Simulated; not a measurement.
# C₂H₄CuNS: a spread of methods and bases

How do the results and run time of C₂H₄CuNS respond when the settings are drawn wide?

Program: an electronic-structure code, Gaussian basis. Level of theory: the settings change from run to run. These are calculated values, not measurements.

## (1) The molecule

The structure was relaxed beforehand with PBE0-D4 in a triple-zeta def2 set.

SMILES `CC#[N+][Cu-][SH]`, 9 atoms, charge 0, spin multiplicity 1.

Atoms are counted from 1 here; the program's logs count them from 0.

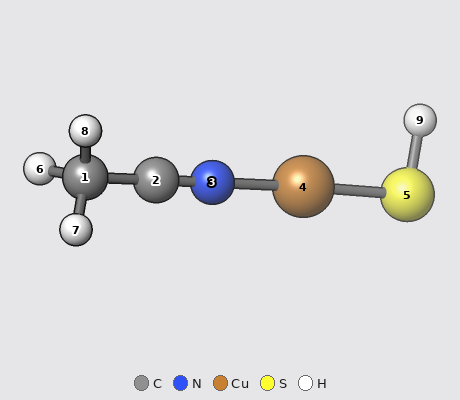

The geometry (carbon grey, nitrogen blue, copper orange, sulfur yellow, hydrogen white); atoms are numbered from 1 in the order of the file.

Geometry (Å):

```xyz
9
C2H4CuNS
C     1.35507   -1.75762    0.60242
C     0.46835   -0.70415    0.17079
N    -0.23712    0.13171   -0.17257
Cu   -1.38339    1.47953   -0.72863
S    -2.72488    2.98694   -1.40400
H     0.94080   -2.25440    1.48142
H     1.47587   -2.48933   -0.19822
H     2.33130   -1.33995    0.85430
H    -2.22601    3.94724   -0.60551
```

## (2) BCCD(T)/6-31G*

Options: coordinates scaled by 1.12, a grid of angular degree 23.

in.yaml reads:

```yaml
crystal:
  periodic: [false, false, false]
  atoms:
    - {symbol: C, position_ang: [1.517680, -1.968532, 0.674710]}
    - {symbol: C, position_ang: [0.524555, -0.788652, 0.191287]}
    - {symbol: N, position_ang: [-0.265572, 0.147520, -0.193281]}
    - {symbol: Cu, position_ang: [-1.549394, 1.657072, -0.816070]}
    - {symbol: S, position_ang: [-3.051861, 3.345374, -1.572477]}
    - {symbol: H, position_ang: [1.053694, -2.524922, 1.659189]}
    - {symbol: H, position_ang: [1.652970, -2.788047, -0.222008]}
    - {symbol: H, position_ang: [2.611053, -1.500748, 0.956816]}
    - {symbol: H, position_ang: [-2.493126, 4.420913, -0.678167]}
basis:
  gaussian: {orbitals: "6-31G*", final_grid: {core_spheres: 8, valence_spheres: 7, degree: 23}}
hamiltonian: {xc: {name: HF}}
correlation: {method: bccd_t}
```

Launch:

```bash
dft run in.yaml --threads 4 --pin off --events-out ev --progress --plain --max-ram 10444MiB
```

Log (excerpt; [...] marks lines left out):

```text
Functional definition: HF
  name "HF"
  cite "Fock, Z. Phys. 61, 126 (1930) doi:10.1007/BF01340294"
  parent pbe
[...]
1044 factors; integrals over basis functions are off by at most 7.3e-4 eV
[...]
mean field -59010.35609408 eV, -2168.5905878015 hartree, gradient 2.7e-6 eV, S^2 0.000000; 0 other end points of the search recorded, 0 dependent functions left out; unrestricted orbitals would lower it
[...]
13 core orbitals not correlated: weight in the atoms' cores, before any rotation towards them, 1.000 or more for the frozen orbitals, at most 0.000 for the correlated occupied ones
reference -59010.35609408 eV, -2168.5905878015 hartree; 21, 21 occupied and 74, 74 virtual orbitals, 1044 factors
second order -25.79312472 eV of doubles, -0.00000000 eV of singles
cycle   1  -22.84903479 eV  change     2.9e0 eV  update   2.4e-1
[...]
cycle  17  -25.00123315 eV  change    1.8e-5 eV  update   1.9e-5
perturbative correction -1.37417637 eV, -0.0505000503 hartree
Total energy: -59036.73150360 eV, -2169.5598662235 hartree
```

Wall time 7 s (4 threads of AMD EPYC 9R45, shared host); peak memory 0.73 GiB.

## (3) r2SCAN/def2-mTZVPP

Set apart from the defaults: unrestricted orbitals, atoms shaken by 0.08 Å, D4 dispersion.

in.yaml reads:

```yaml
crystal:
  periodic: [false, false, false]
  atoms:
    - {symbol: C, position_ang: [1.447691, -1.673400, 0.680035]}
    - {symbol: C, position_ang: [0.631843, -0.784245, 0.126483]}
    - {symbol: N, position_ang: [-0.097578, 0.022686, -0.137031]}
    - {symbol: Cu, position_ang: [-1.328076, 1.485435, -0.547366]}
    - {symbol: S, position_ang: [-2.556922, 3.055914, -1.385520]}
    - {symbol: H, position_ang: [1.046767, -2.292695, 1.538668]}
    - {symbol: H, position_ang: [1.451894, -2.436358, -0.279698]}
    - {symbol: H, position_ang: [2.239288, -1.311074, 0.907588]}
    - {symbol: H, position_ang: [-2.314446, 4.078976, -0.637761]}
basis:
  gaussian: {orbitals: def2-mTZVPP}
magnetization: {spin_polarized: true, initial_magnetization: 0}
hamiltonian: {xc: {name: r2SCAN}, dispersion: d4}
```

Same command.

Log:

```text
Functional definition: r2SCAN
  name "r2SCAN"
  cite "Furness, Kaplan, Ning, Perdew & Sun, J. Phys. Chem. Lett. 11, 8208 (2020) doi:10.1021/acs.jpclett.0c02405"
  cite "Furness, Kaplan, Ning, Perdew & Sun, J. Phys. Chem. Lett. 11, 9248 (2020) doi:10.1021/acs.jpclett.0c03077"
  parent r2scan
  parameter k0 = 0.174
  parameter k1 = 0.065
  parameter a1 = 4.9479
  exchange = r2scan_x(k0 = k0, k1 = k1, a1 = a1)
  correlation = r2scan_c
1381 factors; their error is unknown
mean field evaluation 1: about -59092.9491 eV, gradient 5.5e1 eV
mean field evaluation 2: about -58724.7434 eV, gradient 3.9e2 eV
mean field evaluation 4: about -59101.4180 eV, gradient 2.9e1 eV
mean field evaluation 8: about -59103.2151 eV, gradient 3.2e-1 eV
mean field evaluation 16: about -59103.1677 eV, gradient 5.8e-4 eV
mean field -59103.16771466 eV, -2172.0013519478 hartree, gradient 3.7e-5 eV, S^2 0.000000; 0 other end points of the search recorded, 0 dependent functions left out
reference -59103.16773440 eV, -2172.0013526732 hartree; 34, 34 occupied and 108, 108 virtual orbitals, 1381 factors
Total energy: -59103.21165022 eV, -2172.0029665499 hartree
```

Wall time 2 s (4 threads of AMD EPYC 9R45, shared host).

⟨S²⟩ 0.000.

## (4) revPBE0/6-31G

Options: unrestricted orbitals.

in.yaml reads:

```yaml
crystal:
  periodic: [false, false, false]
  atoms:
    - {symbol: C, position_ang: [1.355072, -1.757618, 0.602420]}
    - {symbol: C, position_ang: [0.468353, -0.704154, 0.170792]}
    - {symbol: N, position_ang: [-0.237118, 0.131714, -0.172573]}
    - {symbol: Cu, position_ang: [-1.383387, 1.479529, -0.728634]}
    - {symbol: S, position_ang: [-2.724876, 2.986941, -1.403997]}
    - {symbol: H, position_ang: [0.940798, -2.254395, 1.481419]}
    - {symbol: H, position_ang: [1.475866, -2.489328, -0.198221]}
    - {symbol: H, position_ang: [2.331298, -1.339954, 0.854300]}
    - {symbol: H, position_ang: [-2.226006, 3.947244, -0.605506]}
basis:
  gaussian: {orbitals: 6-31G}
magnetization: {spin_polarized: true, initial_magnetization: 0}
hamiltonian: {xc: {name: revPBE0}}
```

Launched as before.

Log (excerpt; [...] marks lines left out):

```text
Functional definition: revPBE0
  name "revPBE0"
  cite "Zhang & Yang, Phys. Rev. Lett. 80, 890 (1998) doi:10.1103/PhysRevLett.80.890"
  cite "Adamo & Barone, J. Chem. Phys. 110, 6158 (1999) doi:10.1063/1.478522"
  cite "Perdew, Burke & Ernzerhof, Phys. Rev. Lett. 77, 3865 (1996) doi:10.1103/PhysRevLett.77.3865"
[...]
939 factors; integrals over basis functions are off by at most 2.6e-4 eV
[...]
mean field -59088.81101386 eV, -2171.4737529246 hartree, gradient 5.4e-5 eV, S^2 0.000000; 0 other end points of the search recorded, 0 dependent functions left out
reference -59088.81105185 eV, -2171.4737543207 hartree; 34, 34 occupied and 43, 43 virtual orbitals, 939 factors
Total energy: -59088.81105185 eV, -2171.4737543207 hartree
```

It took 0.9 s on 4 threads of AMD EPYC 9R45, shared host.

⟨S²⟩ 0.000.

## (5) r2SCANh/x2c-TZVPPall

Set apart from the defaults: coordinates scaled by 1.05, high accuracy, the search for lower states set to full.

in.yaml reads:

```yaml
crystal:
  periodic: [false, false, false]
  atoms:
    - {symbol: C, position_ang: [1.422825, -1.845499, 0.632541]}
    - {symbol: C, position_ang: [0.491770, -0.739362, 0.179332]}
    - {symbol: N, position_ang: [-0.248974, 0.138300, -0.181201]}
    - {symbol: Cu, position_ang: [-1.452556, 1.553505, -0.765066]}
    - {symbol: S, position_ang: [-2.861120, 3.136288, -1.474197]}
    - {symbol: H, position_ang: [0.987838, -2.367114, 1.555490]}
    - {symbol: H, position_ang: [1.549659, -2.613794, -0.208132]}
    - {symbol: H, position_ang: [2.447862, -1.406951, 0.897015]}
    - {symbol: H, position_ang: [-2.337306, 4.144606, -0.635781]}
basis:
  gaussian: {orbitals: x2c-TZVPPall}
hamiltonian: {xc: {name: r2SCANh}}
accuracy: high
scf: {lower_state_search: full}
output: {forces: true}
```

Launched as before.

Log (excerpt; [...] marks lines left out):

```text
Functional definition: r2SCANh
  name "r2SCANh"
  cite "Bursch, Neugebauer, Ehlert & Grimme, J. Chem. Phys. 156, 134105 (2022) doi:10.1063/5.0086040"
  cite "Furness, Kaplan, Ning, Perdew & Sun, J. Phys. Chem. Lett. 11, 8208 (2020) doi:10.1021/acs.jpclett.0c02405"
  cite "Furness, Kaplan, Ning, Perdew & Sun, J. Phys. Chem. Lett. 11, 9248 (2020) doi:10.1021/acs.jpclett.0c03077"
  parent r2scan
[...]
4270 factors; integrals over basis functions are off by at most 2.0e-7 eV
[...]
mean field -59523.47059454 eV, -2187.4471978920 hartree, gradient 3.5e-8 eV, S^2 0.000000; 2 other end points of the search recorded, 0 dependent functions left out
[...]
reference -59523.47059560 eV, -2187.4471979310 hartree; 34, 34 occupied and 221, 221 virtual orbitals, 4270 factors
Total energy: -59523.47059560 eV, -2187.4471979310 hartree
Relativity: scalar
Atom 0 at     1.422825    -1.845499     0.632541 Å, force    -0.143528     0.169589    -0.072215 eV/Å
Atom 1 at     0.491770    -0.739362     0.179332 Å, force    -2.244582     2.656850    -1.094499 eV/Å
Atom 2 at    -0.248974     0.138300    -0.181201 Å, force     2.781860    -3.311069     1.354210 eV/Å
Atom 3 at    -1.452556     1.553505    -0.765066 Å, force    -0.073022     0.092839    -0.034309 eV/Å
Atom 4 at    -2.861120     3.136288    -1.474197 Å, force     1.429746     0.060226     1.319999 eV/Å
Atom 5 at     0.987838    -2.367114     1.555490 Å, force     0.575883     0.831112    -1.375438 eV/Å
Atom 6 at     1.549659    -2.613794    -0.208132 Å, force    -0.245924     1.193868     1.198313 eV/Å
Atom 7 at     2.447862    -1.406951     0.897015 Å, force    -1.557208    -0.566831    -0.415666 eV/Å
Atom 8 at    -2.337306     4.144606    -0.635781 Å, force    -0.523225    -1.126583    -0.880395 eV/Å
Dipole moment:     1.416571    -1.516327     0.743131 e Å
```

Wall time 23 s (4 threads of AMD EPYC 9R45, shared host); peak memory 1.8 GiB.

Largest force 4.532 eV/Å, dipole 10.59 D.

## (6) HF/def2-TZVP

Options: atoms shaken by 0.15 Å.

in.yaml reads:

```yaml
crystal:
  periodic: [false, false, false]
  atoms:
    - {symbol: C, position_ang: [1.609242, -1.664624, 0.500308]}
    - {symbol: C, position_ang: [0.464843, -0.673289, 0.235130]}
    - {symbol: N, position_ang: [-0.251928, 0.045431, -0.422962]}
    - {symbol: Cu, position_ang: [-1.427638, 1.486300, -0.737390]}
    - {symbol: S, position_ang: [-2.952446, 2.949625, -1.483706]}
    - {symbol: H, position_ang: [0.904912, -2.487992, 1.291067]}
    - {symbol: H, position_ang: [1.396667, -2.574591, 0.027792]}
    - {symbol: H, position_ang: [2.336846, -1.657905, 0.873978]}
    - {symbol: H, position_ang: [-2.381186, 3.913480, -0.692467]}
basis:
  gaussian: {orbitals: def2-TZVP}
hamiltonian: {xc: {name: HF}}
output: {forces: true}
```

Launched as before.

Log (excerpt; [...] marks lines left out):

```text
Functional definition: HF
  name "HF"
  cite "Fock, Z. Phys. 61, 126 (1930) doi:10.1007/BF01340294"
  parent pbe
[...]
1477 factors; integrals over basis functions are off by at most 1.2e-3 eV
[...]
mean field -59018.58619517 eV, -2168.8930384378 hartree, gradient 3.0e-5 eV, S^2 0.000000; 0 other end points of the search recorded, 0 dependent functions left out
[...]
reference -59018.58619517 eV, -2168.8930384378 hartree; 34, 34 occupied and 165, 165 virtual orbitals, 1477 factors
Total energy: -59018.58619517 eV, -2168.8930384378 hartree
Atom 0 at     1.609242    -1.664624     0.500308 Å, force   -25.193096    -3.796590    -5.344167 eV/Å
Atom 1 at     0.464843    -0.673289     0.235130 Å, force    -1.533785     4.324582    -6.338058 eV/Å
Atom 2 at    -0.251928     0.045431    -0.422962 Å, force     5.916313    -6.300012     6.393824 eV/Å
Atom 3 at    -1.427638     1.486300    -0.737390 Å, force    -0.994565     0.725831    -0.591305 eV/Å
Atom 4 at    -2.952446     2.949625    -1.483706 Å, force     0.650075     0.693676     0.809403 eV/Å
Atom 5 at     0.904912    -2.487992     1.291067 Å, force     1.999890     2.916213    -0.653674 eV/Å
Atom 6 at     1.396667    -2.574591     0.027792 Å, force     0.577859    -0.428128    -3.124405 eV/Å
Atom 7 at     2.336846    -1.657905     0.873978 Å, force    19.139630     2.390203     9.483636 eV/Å
Atom 8 at    -2.381186     3.913480    -0.692467 Å, force    -0.562320    -0.525775    -0.635255 eV/Å
Dipole moment:     1.780745    -1.797176     0.982025 e Å
```

It took 1.4 s on 4 threads of AMD EPYC 9R45, shared host.

Largest force 26.032 eV/Å, dipole 13.04 D.

## (7) SPW92/cc-pVDZ

Options: charge +1, multiplicity 2, a grid of angular degree 47, a point charge of 2.00 e beside it.

in.yaml reads:

```yaml
crystal:
  periodic: [false, false, false]
  atoms:
    - {symbol: C, position_ang: [1.355072, -1.757618, 0.602420]}
    - {symbol: C, position_ang: [0.468353, -0.704154, 0.170792]}
    - {symbol: N, position_ang: [-0.237118, 0.131714, -0.172573]}
    - {symbol: Cu, position_ang: [-1.383387, 1.479529, -0.728634]}
    - {symbol: S, position_ang: [-2.724876, 2.986941, -1.403997]}
    - {symbol: H, position_ang: [0.940798, -2.254395, 1.481419]}
    - {symbol: H, position_ang: [1.475866, -2.489328, -0.198221]}
    - {symbol: H, position_ang: [2.331298, -1.339954, 0.854300]}
    - {symbol: H, position_ang: [-2.226006, 3.947244, -0.605506]}
basis:
  gaussian: {orbitals: cc-pVDZ, final_grid: {core_spheres: 20, valence_spheres: 16, degree: 47}, point_charges: [{charge: 2.00, position_ang: [6.371, 0.269, -0.829]}]}
total_charge: 1
magnetization: {spin_polarized: true, initial_magnetization: 1}
hamiltonian: {xc: {name: SPW92}}
output: {forces: true}
```

Launched as before.

Log (excerpt; [...] marks lines left out):

```text
Functional definition: SPW92
  name "SPW92"
  cite "Dirac, Proc. Camb. Phil. Soc. 26, 376 (1930) doi:10.1017/S0305004100016108"
  cite "Slater, Phys. Rev. 81, 385 (1951) doi:10.1103/PhysRev.81.385"
  cite "Perdew & Wang, Phys. Rev. B 45, 13244 (1992) doi:10.1103/PhysRevB.45.13244"
[...]
1579 factors; their error is unknown
[...]
mean field -58952.04019172 eV, -2166.4475179177 hartree, gradient 3.1e-5 eV, S^2 0.751469; 6 other end points of the search recorded, 0 dependent functions left out
[...]
reference -58952.04023876 eV, -2166.4475196465 hartree; 34, 33 occupied and 89, 90 virtual orbitals, 1579 factors
Total energy: -58952.04023876 eV, -2166.4475196465 hartree
Atom 0 at     1.355072    -1.757618     0.602420 Å, force    -0.586360     0.809301    -0.454304 eV/Å
Atom 1 at     0.468353    -0.704154     0.170792 Å, force     1.499567    -1.946159     0.832305 eV/Å
Atom 2 at    -0.237118     0.131714    -0.172573 Å, force    -1.681419     2.108234    -0.891523 eV/Å
Atom 3 at    -1.383387     1.479529    -0.728634 Å, force    -0.115420    -0.082487     0.054055 eV/Å
Atom 4 at    -2.724876     2.986941    -1.403997 Å, force    -0.093142    -1.011452    -0.450999 eV/Å
Atom 5 at     0.940798    -2.254395     1.481419 Å, force    -0.287078    -0.363530     0.613056 eV/Å
Atom 6 at     1.475866    -2.489328    -0.198221 Å, force    -0.048034    -0.555223    -0.485847 eV/Å
Atom 7 at     2.331298    -1.339954     0.854300 Å, force     0.491209     0.236858     0.291142 eV/Å
Atom 8 at    -2.226006     3.947244    -0.605506 Å, force     0.315415     0.730218     0.582936 eV/Å
Dipole moment:     0.209880    -0.303963     0.332416 e Å
```

Wall time 1.6 s (4 threads of AMD EPYC 9R45, shared host).

Largest force 2.840 eV/Å, ⟨S²⟩ 0.751.

## (8) PBEsol/6-31G

Set apart from the defaults: charge +1, multiplicity 2, atoms shaken by 0.15 Å.

in.yaml reads:

```yaml
crystal:
  periodic: [false, false, false]
  atoms:
    - {symbol: C, position_ang: [1.472542, -1.752721, 0.641889]}
    - {symbol: C, position_ang: [0.557124, -0.876226, 0.409575]}
    - {symbol: N, position_ang: [-0.314981, -0.016034, -0.291165]}
    - {symbol: Cu, position_ang: [-1.293309, 1.217428, -0.606575]}
    - {symbol: S, position_ang: [-2.884744, 2.839582, -1.492381]}
    - {symbol: H, position_ang: [1.005865, -1.854868, 1.445837]}
    - {symbol: H, position_ang: [1.518009, -2.606601, -0.338490]}
    - {symbol: H, position_ang: [2.275466, -1.516545, 0.941186]}
    - {symbol: H, position_ang: [-2.662862, 3.923564, -0.665870]}
basis:
  gaussian: {orbitals: 6-31G}
total_charge: 1
magnetization: {spin_polarized: true, initial_magnetization: 1}
hamiltonian: {xc: {name: PBEsol}}
output: {forces: true}
```

Launched as before.

Log (excerpt; [...] marks lines left out):

```text
Functional definition: PBEsol
  name "PBEsol"
  cite "Perdew et al., Phys. Rev. Lett. 100, 136406 (2008) doi:10.1103/PhysRevLett.100.136406"
  cite "Perdew, Burke & Ernzerhof, Phys. Rev. Lett. 77, 3865 (1996) doi:10.1103/PhysRevLett.77.3865"
  parent pbesol
[...]
940 factors; integrals over basis functions are off by at most 3.0e-4 eV
[...]
mean field -58998.61294249 eV, -2168.1590349405 hartree, gradient 1.5e-5 eV, S^2 0.751773; 6 other end points of the search recorded, 0 dependent functions left out
[...]
reference -58998.61298701 eV, -2168.1590365763 hartree; 34, 33 occupied and 43, 44 virtual orbitals, 940 factors
Total energy: -58998.61298701 eV, -2168.1590365763 hartree
Atom 0 at     1.472542    -1.752721     0.641889 Å, force    -3.944171    -7.563091   -12.263857 eV/Å
Atom 1 at     0.557124    -0.876226     0.409575 Å, force   -10.835064    13.297972    -9.535895 eV/Å
Atom 2 at    -0.314981    -0.016034    -0.291165 Å, force     8.626542    -9.377193     6.560960 eV/Å
Atom 3 at    -1.293309     1.217428    -0.606575 Å, force    -3.350073     3.804640    -1.375023 eV/Å
Atom 4 at    -2.884744     2.839582    -1.492381 Å, force     1.066629    -1.363547     0.372763 eV/Å
Atom 5 at     1.005865    -1.854868     1.445837 Å, force    -4.100364    -4.541252     9.184586 eV/Å
Atom 6 at     1.518009    -2.606601    -0.338490 Å, force    -0.102571     1.713495     3.198051 eV/Å
Atom 7 at     2.275466    -1.516545     0.941186 Å, force    12.620826     3.742301     3.614231 eV/Å
Atom 8 at    -2.662862     3.923564    -0.665870 Å, force     0.018246     0.286675     0.244185 eV/Å
Dipole moment:     0.894689    -0.641610     0.635140 e Å
```

Wall time 1.7 s (4 threads of AMD EPYC 9R45, shared host).

Largest force 19.626 eV/Å, ⟨S²⟩ 0.752.

## (9) HSE06/6-31G

Options: charge +1, multiplicity 2, restricted open-shell orbitals, relativity set to scalar, the search for lower states set to light.

in.yaml reads:

```yaml
crystal:
  periodic: [false, false, false]
  atoms:
    - {symbol: C, position_ang: [1.355072, -1.757618, 0.602420]}
    - {symbol: C, position_ang: [0.468353, -0.704154, 0.170792]}
    - {symbol: N, position_ang: [-0.237118, 0.131714, -0.172573]}
    - {symbol: Cu, position_ang: [-1.383387, 1.479529, -0.728634]}
    - {symbol: S, position_ang: [-2.724876, 2.986941, -1.403997]}
    - {symbol: H, position_ang: [0.940798, -2.254395, 1.481419]}
    - {symbol: H, position_ang: [1.475866, -2.489328, -0.198221]}
    - {symbol: H, position_ang: [2.331298, -1.339954, 0.854300]}
    - {symbol: H, position_ang: [-2.226006, 3.947244, -0.605506]}
basis:
  gaussian: {orbitals: 6-31G}
total_charge: 1
magnetization: {spin_polarized: false, initial_magnetization: 1}
hamiltonian: {xc: {name: HSE06}, pseudopotentials: {relativity: scalar}}
scf: {lower_state_search: light}
```

Launched as before.

Log (excerpt; [...] marks lines left out):

```text
Functional definition: HSE06
  name "HSE06"
  cite "Heyd, Scuseria & Ernzerhof, J. Chem. Phys. 118, 8207 (2003) doi:10.1063/1.1564060"
  cite "Krukau, Vydrov, Izmaylov & Scuseria, J. Chem. Phys. 125, 224106 (2006) doi:10.1063/1.2404663"
  cite "Heyd & Scuseria, J. Chem. Phys. 120, 7274 (2004) doi:10.1063/1.1668634"
  cite "Ernzerhof & Perdew, J. Chem. Phys. 109, 3313 (1998) doi:10.1063/1.476928"
  cite "Perdew, Burke & Ernzerhof, Phys. Rev. Lett. 77, 3865 (1996) doi:10.1103/PhysRevLett.77.3865"
  parent pbe
[...]
  # The whole range is PBE's own exchange, as in plane waves. The composition of these papers is wPBEh.
[...]
937 factors; integrals over basis functions are off by at most 2.6e-4 eV
97 factors; integrals over basis functions are off by at most 1.7e-5 eV
[...]
mean field -59415.29360333 eV, -2183.4717667901 hartree, gradient 2.6e-5 eV, S^2 0.750000; 8 other end points of the search recorded, 0 dependent functions left out
reference -59415.29364787 eV, -2183.4717684268 hartree; 34, 33 occupied and 43, 44 virtual orbitals, 937 factors
Total energy: -59415.29364787 eV, -2183.4717684268 hartree
Relativity: scalar
```

It took 3.4 s on 4 threads of AMD EPYC 9R45, shared host.

## (10) All runs side by side

```tsv
level	charge	multiplicity	geometry	functions	energy (eV)	time
BCCD(T)/6-31G*	0	1	scaled	108	-59036.732	7 s
r2SCAN/def2-mTZVPP	0	1	shaken	142	-59103.212	2 s
revPBE0/6-31G	0	1	relaxed	77	-59088.811	0.9 s
r2SCANh/x2c-TZVPPall	0	1	scaled	255	-59523.471	23 s
HF/def2-TZVP	0	1	shaken	199	-59018.586	1.4 s
SPW92/cc-pVDZ	1	2	relaxed, point charge	123	-58952.040	1.6 s
PBEsol/6-31G	1	2	shaken	77	-58998.613	1.7 s
HSE06/6-31G	1	2	relaxed	77	-59415.294	3.4 s
```

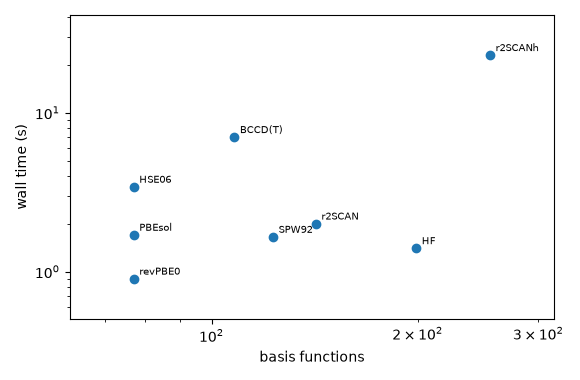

Wall time against the number of basis functions (shared host).

## (11) Outcome

| quantity | value |
| --- | --- |
| runs | 8 |
| quickest | revPBE0/6-31G, 0.9 s |
| slowest | r2SCANh/x2c-TZVPPall, 23 s |

In words: The runs differ in state or geometry as well as level, so their energies can't be set against each other. Run time spans a factor of 26, from revPBE0/6-31G to r2SCANh/x2c-TZVPPall. The jobs differ in tasks and options as well as level.
